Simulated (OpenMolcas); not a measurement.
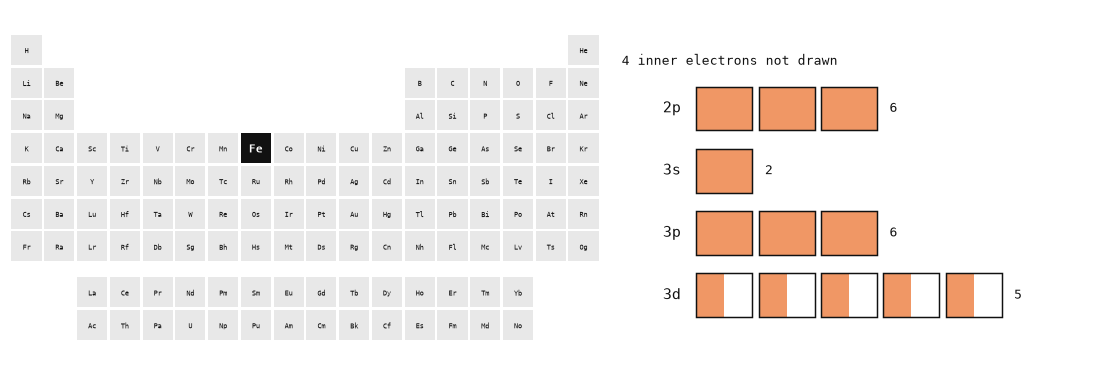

Left, the place of iron in the periodic table; right, the outer shells of the leading configuration of the lowest level: a box for each of the 2l + 1 orbitals, shaded by the share of the shell that is filled, with the electron count at the right.

Run report: Fe³⁺, multiconfigurational calculation (part 1 of 2)

Fe³⁺, among 2 point charges of −1.5 e at 1.77 Å, linear (D∞h), whose field is part of the energies. Computed at this level: state-averaged CASSCF, active space 5 electrons in the shell 3d, basis ANO-RCC-VDZP, DKH2 scalar Hamiltonian, spin-orbit coupling by RASSI with atomic mean-field integrals (OpenMolcas).

### Input file
```
&GATEWAY
Coord
1

Fe 0.0 0.0 0.0
Basis=ANO-RCC-VDZP
Group=XYZ
NoMove
AngMom=0.0 0.0 0.0
AMFI
XField
1 Angstrom 0
0.000000 0.000000 1.770000 -1.500000
&SEWARD
&RASSCF
FileOrb=start.orb
Symmetry=1
Spin=6
nActEl=5 0 0
Inactive=3 6
Ras2=5 0
CIRoot=1 1 1
SDav=1
CIMx=300
Iter=120 100
PrWF=0.3
OrbListing=Nothing
MaxOrb=0
>>> COPY $Project.JobIph JOB001
&RASSCF
FileOrb=start.orb
Symmetry=1
Spin=4
nActEl=5 0 0
Inactive=3 6
Ras2=5 0
CIRoot=24 24 1
SDav=24
CIMx=300
Iter=120 100
PrWF=0.3
OrbListing=Nothing
MaxOrb=0
>>> COPY $Project.JobIph JOB002
&RASSCF
FileOrb=start.orb
Symmetry=1
Spin=2
nActEl=5 0 0
Inactive=3 6
Ras2=5 0
CIRoot=75 75 1
SDav=75
CIMx=300
Iter=120 100
PrWF=0.3
OrbListing=Nothing
MaxOrb=0
>>> COPY $Project.JobIph JOB003
&RASSI
NrOfJobIphs=3 1 24 75
1
1 2 3 4 5 6 7 8 9 10 11 12 13 14 15 16 17 18 19 20 21 22 23 24
1 2 3 4 5 6 7 8 9 10 11 12 13 14 15 16 17 18 19 20 21 22 23 24 25 26 27
28 29 30 31 32 33 34 35 36 37 38 39 40 41 42 43 44 45 46 47 48 49 50 51
52 53 54 55 56 57 58 59 60 61 62 63 64 65 66 67 68 69 70 71 72 73 74 75
IphNames
JOB001
JOB002
JOB003
EJob
SpinOrbit
DIPRint=1.0
SOCoupling=1000.0
Subsets=2
Property=9
'ANGMOM' 1 'ANGMOM' 2 'ANGMOM' 3 'MLTPL  1' 1 'MLTPL  1' 2 'MLTPL  1' 3
'AMFI' 1 'AMFI' 2 'AMFI' 3
SOProperty=3
'ANGMOM' 1 'ANGMOM' 2 'ANGMOM' 3
```

The file start.orb holds starting orbitals from an earlier step. A driver script formed the levels outside the program, from RASSI's spin-orbit matrix and the active-space energies, averaged over the components of each term or state.

Launched with:
```bash
OMP_NUM_THREADS=1 MOLCAS_MEM=1689 MOLCAS_PROJECT=a pymolcas a.inp > a.log  # once for each step of the input, in one work folder
```

### Output (extracts)
```
--- SEWARD ---
Basis set label: FE.ANO-RCC...5S4P2D1F.

      Electronic valence basis set:
      ------------------
      Associated Effective Charge  26.000000 au
      Associated Actual Charge     26.000000 au
      Nuclear Model: Point charge

      Shell  nPrim  nBasis  Cartesian Spherical Contaminant
         s      21       5        X
         p      15       4        X
         d      10       2                 X
         f       6       1                 X
                  Relativistic Douglas-Kroll-Hess integrals:
                    - DKH order of Hamiltonian: 2
                    - DKH order of Properties : 0
                  Atomic mean-field integrals
--- RASSCF ---
Wave function specifications:
      -----------------------------

      Number of closed shell electrons          18
      Number of electrons in active shells       5
      Max number of holes in RAS1 space          0
      Max nr of electrons in RAS3 space          0
      Number of inactive orbitals                9
      Number of active orbitals                  5
      Number of secondary orbitals              20
      Spin quantum number                      2.5
      State symmetry                             1
Orbital specifications:
      -----------------------

      Symmetry species                           1   2
                                                ag  au
      Frozen orbitals                            0   0
      Inactive orbitals                          3   6
      Active orbitals                            5   0
      RAS1 orbitals                              0   0
      RAS2 orbitals                              5   0
      RAS3 orbitals                              0   0
      Secondary orbitals                         7  13
      Deleted orbitals                           0   0
      Number of basis functions                 15  19
      Number of CSFs                             1
      Number of root(s) required                 1
      Iter CI   SX   CI       RASSCF       Energy    max ROT     max BLB   max BLB  Level Ln srch  Step   QN
          iter iter root      energy       change     param      element    value   shift minimum  type update
 Nr of preliminary CI iterations:   1
      Total energies have been shifted. Add                -1000.00 au
        1   1    7    1  -271.88530853    0.00E+00  -1.99E-01*   6  12 2 -4.18E-01*  0.00   0.00    SX    NO
        2   1    7    1  -272.14001843   -2.55E-01*  6.68E-02    5  11 2  2.82E-01*  0.11   0.00    SX    NO
        3   1    6    1  -272.16612054   -2.61E-02*  4.54E-02    6  12 2 -1.05E-01*  0.00   0.00    SX    NO
        4   1    6    1  -272.17260486   -6.48E-03* -2.87E-02    5  11 2  7.32E-02*  0.04   0.00    SX    NO
        5   1    6    1  -272.17512930   -2.52E-03*  1.30E-02    6  12 2 -4.67E-02*  0.00   0.60    QN   YES
        6   1    6    1  -272.17716725   -2.04E-03*  7.22E-04    6  12 2 -2.42E-03*  0.00   1.06    QN   YES
        7   1    5    1  -272.17717336   -6.11E-06*  4.19E-04    6  10 1 -3.29E-04*  0.00   0.92    QN   YES
        8   1    4    1  -272.17717350   -1.39E-07*  1.48E-04    6  10 1  1.41E-04*  0.00   0.70    QN   YES
        9   1    3    1  -272.17717353   -3.66E-08* -2.23E-06    6  12 2 -4.60E-06   0.00   0.99    QN   YES
       10   1    2    1  -272.17717353   -2.71E-11  -2.72E-07    5  11 2  4.14E-07   0.00   0.96    QN   YES
      Convergence after 10 iterations
       11   1    2    1  -272.17717353    2.27E-13  -2.72E-07    6  13 1 -7.14E-08   0.00   0.96    QN   YES
      Natural orbitals and occupation numbers for root  1
      sym 1:   1.000000   1.000000   1.000000   1.000000   1.000000
::    RASSCF root number  1 Total energy:  -1272.17717353
--- RASSCF ---
Wave function specifications:
      -----------------------------

      Number of closed shell electrons          18
      Number of electrons in active shells       5
      Max number of holes in RAS1 space          0
      Max nr of electrons in RAS3 space          0
      Number of inactive orbitals                9
      Number of active orbitals                  5
      Number of secondary orbitals              20
      Spin quantum number                      1.5
      State symmetry                             1
Orbital specifications:
      -----------------------

      Symmetry species                           1   2
                                                ag  au
      Frozen orbitals                            0   0
      Inactive orbitals                          3   6
      Active orbitals                            5   0
      RAS1 orbitals                              0   0
      RAS2 orbitals                              5   0
      RAS3 orbitals                              0   0
      Secondary orbitals                         7  13
      Deleted orbitals                           0   0
      Number of basis functions                 15  19
      Number of CSFs                            24
      Number of root(s) required                24
      Iter CI   SX   CI       RASSCF       Energy    max ROT     max BLB   max BLB  Level Ln srch  Step   QN
          iter iter root      energy       change     param      element    value   shift minimum  type update
 Nr of preliminary CI iterations:   1
      Total energies have been shifted. Add                -1000.00 au
        1   1    6    0  -271.96107091    0.00E+00   1.75E-02    7  14 1 -2.40E-02*  0.00   0.00    SX    NO
        2   1    6    0  -271.96215446   -1.08E-03* -8.99E-03    6  12 2 -2.63E-02*  0.00   0.00    SX    NO
        3   1    6    0  -271.96240792   -2.53E-04*  6.60E-03    6  12 2  1.49E-02*  0.00   0.00    SX    NO
        4   1    6    0  -271.96251840   -1.10E-04* -4.49E-03    6  12 2 -1.06E-02*  0.00   0.00    SX    NO
        5   1    6    0  -271.96257242   -5.40E-05* -1.81E-03    6  12 2  7.26E-03*  0.00   0.59    LS   YES
        6   1    4    0  -271.96262049   -4.81E-05* -3.61E-05    5  10 2  5.89E-05   0.00   1.01    QN   YES
        7   1    3    0  -271.96262050   -4.31E-09   9.33E-06    6  10 1 -7.80E-06   0.00   0.94    QN   YES
      Convergence after  7 iterations
        8   1    3    0  -271.96262050   -8.09E-11   9.33E-06    6  10 1  1.88E-06   0.00   0.94    QN   YES
      Natural orbitals and occupation numbers for root  1
      sym 1:   1.536025   1.000000   0.463975   1.000000   1.000000
      Natural orbitals and occupation numbers for root  2
      sym 1:   1.000000   1.000000   0.463975   1.000000   1.536025
      Natural orbitals and occupation numbers for root  3
      sym 1:   1.267803   0.732197   1.000000   0.732197   1.267803
::    RASSCF root number  1 Total energy:  -1272.02076316
::    RASSCF root number  2 Total energy:  -1272.02076316
::    RASSCF root number  3 Total energy:  -1272.01866436
::    RASSCF root number  4 Total energy:  -1272.01866436
::    RASSCF root number  5 Total energy:  -1272.01148736
::    RASSCF root number  6 Total energy:  -1272.01148736
::    RASSCF root number  7 Total energy:  -1272.01000059
::    RASSCF root number  8 Total energy:  -1272.01000059
::    RASSCF root number  9 Total energy:  -1272.00620101
::    RASSCF root number 10 Total energy:  -1272.00355599
::    RASSCF root number 11 Total energy:  -1272.00355599
::    RASSCF root number 12 Total energy:  -1271.98366938
::    RASSCF root number 13 Total energy:  -1271.97789156
::    RASSCF root number 14 Total energy:  -1271.97789156
::    RASSCF root number 15 Total energy:  -1271.96946679
::    RASSCF root number 16 Total energy:  -1271.94937655
::    RASSCF root number 17 Total energy:  -1271.94937655
::    RASSCF root number 18 Total energy:  -1271.89274726
::    RASSCF root number 19 Total energy:  -1271.88415444
::    RASSCF root number 20 Total energy:  -1271.88415444
::    RASSCF root number 21 Total energy:  -1271.88353594
::    RASSCF root number 22 Total energy:  -1271.88353594
::    RASSCF root number 23 Total energy:  -1271.86597379
::    RASSCF root number 24 Total energy:  -1271.86597379
--- RASSCF ---
Wave function specifications:
      -----------------------------

      Number of closed shell electrons          18
      Number of electrons in active shells       5
      Max number of holes in RAS1 space          0
      Max nr of electrons in RAS3 space          0
      Number of inactive orbitals                9
      Number of active orbitals                  5
      Number of secondary orbitals              20
      Spin quantum number                      0.5
      State symmetry                             1
Orbital specifications:
      -----------------------

      Symmetry species                           1   2
                                                ag  au
      Frozen orbitals                            0   0
      Inactive orbitals                          3   6
      Active orbitals                            5   0
      RAS1 orbitals                              0   0
      RAS2 orbitals                              5   0
      RAS3 orbitals                              0   0
      Secondary orbitals                         7  13
      Deleted orbitals                           0   0
      Number of basis functions                 15  19
      Number of CSFs                            75
      Number of root(s) required                75
      Iter CI   SX   CI       RASSCF       Energy    max ROT     max BLB   max BLB  Level Ln srch  Step   QN
          iter iter root      energy       change     param      element    value   shift minimum  type update
 Nr of preliminary CI iterations:   1
      Total energies have been shifted. Add                -1000.00 au
        1   1    6    0  -271.83482474    0.00E+00  -1.02E-02    7  14 1 -1.44E-02*  0.00   0.00    SX    NO
        2   1    6    0  -271.83522464   -4.00E-04* -4.77E-03    6  12 2 -1.59E-02*  0.00   0.00    SX    NO
        3   1    6    0  -271.83531539   -9.07E-05* -3.54E-03    6  12 2  8.92E-03*  0.00   0.00    SX    NO
        4   1    6    0  -271.83535552   -4.01E-05* -2.40E-03    6  12 2 -6.39E-03*  0.00   0.00    SX    NO
        5   1    6    0  -271.83537475   -1.92E-05* -9.72E-04    6  12 2  4.36E-03*  0.00   0.59    LS   YES
        6   1    4    0  -271.83539180   -1.71E-05*  7.29E-06    7  14 1 -1.51E-05   0.00   1.01    QN   YES
        7   1    2    0  -271.83539181   -5.85E-10   3.28E-07    6  12 2 -1.65E-06   0.00   1.03    QN   YES
      Convergence after  7 iterations
        8   1    2    0  -271.83539181   -3.41E-12   3.28E-07    6  12 2 -2.20E-07   0.00   1.03    QN   YES
      Natural orbitals and occupation numbers for root  1
      sym 1:   1.164890   1.000000   0.670219   1.000000   1.164890
      Natural orbitals and occupation numbers for root  2
      sym 1:   1.164890   1.000000   0.670219   1.000000   1.164890
      Natural orbitals and occupation numbers for root  3
      sym 1:   1.183296   0.887382   0.858645   0.887382   1.183296
::    RASSCF root number  1 Total energy:  -1271.94348795
::    RASSCF root number  2 Total energy:  -1271.94348795
::    RASSCF root number  3 Total energy:  -1271.94320417
::    RASSCF root number  4 Total energy:  -1271.94289832
::    RASSCF root number  5 Total energy:  -1271.94289832
::    RASSCF root number  6 Total energy:  -1271.94244488
::    RASSCF root number  7 Total energy:  -1271.94244488
::    RASSCF root number  8 Total energy:  -1271.94195064
::    RASSCF root number  9 Total energy:  -1271.94195064
::    RASSCF root number 10 Total energy:  -1271.94155967
::    RASSCF root number 11 Total energy:  -1271.94155967
::    RASSCF root number 12 Total energy:  -1271.93647978
::    RASSCF root number 13 Total energy:  -1271.93647978
::    RASSCF root number 14 Total energy:  -1271.91765697
::    RASSCF root number 15 Total energy:  -1271.91765697
::    RASSCF root number 16 Total energy:  -1271.91748166
::    RASSCF root number 17 Total energy:  -1271.91748166
::    RASSCF root number 18 Total energy:  -1271.91465138
::    RASSCF root number 19 Total energy:  -1271.91345428
::    RASSCF root number 20 Total energy:  -1271.91345428
::    RASSCF root number 21 Total energy:  -1271.90836535
::    RASSCF root number 22 Total energy:  -1271.90712847
::    RASSCF root number 23 Total energy:  -1271.90712847
::    RASSCF root number 24 Total energy:  -1271.90582164
::    RASSCF root number 25 Total energy:  -1271.90582164
::    RASSCF root number 26 Total energy:  -1271.90544040
::    RASSCF root number 27 Total energy:  -1271.90544040
::    RASSCF root number 28 Total energy:  -1271.90446445
::    RASSCF root number 29 Total energy:  -1271.90446445
::    RASSCF root number 30 Total energy:  -1271.89297721
```

(Continued in part 2.) Outcome of the run: converged.

The OpenMolcas run behind this took 24 s on one thread (processor not recorded).
